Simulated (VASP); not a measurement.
# The band structure of CuI

Marshite (CuI) in the cubic space group F4̄3m; a = 5.864 Å. The bands below were computed with LDA in VASP (a plane-wave cutoff of 350 eV and 6 × 6 × 6 k-points). Dots are the computed points. Zero is the top of the valence band.

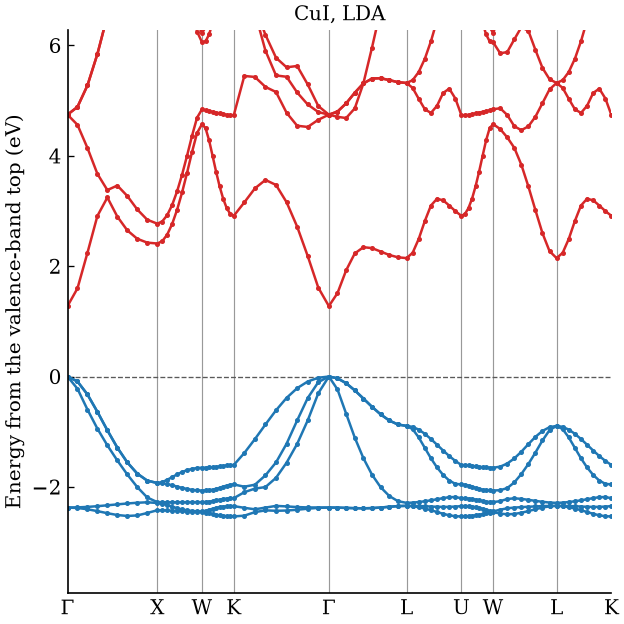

Both band edges lie at Γ on this path. The gap is 1.28 eV and direct on this path, to within 0.01 eV. The uppermost set of filled bands, five in number, spans 2.5 eV on these lines. LDA as a rule gives too small a gap, so the measured one is probably larger. Spin–orbit coupling is left out; with I in the crystal it would split and shift some of these bands, gaps included.

The run (VASP, SCF and bands, LDA, CuI, 2 atoms, k-mesh 6×6×6, cutoff 350 eV) took 6.8 s on 4 MPI ranks of Intel Xeon 6975P-C (Granite Rapids), shared host.
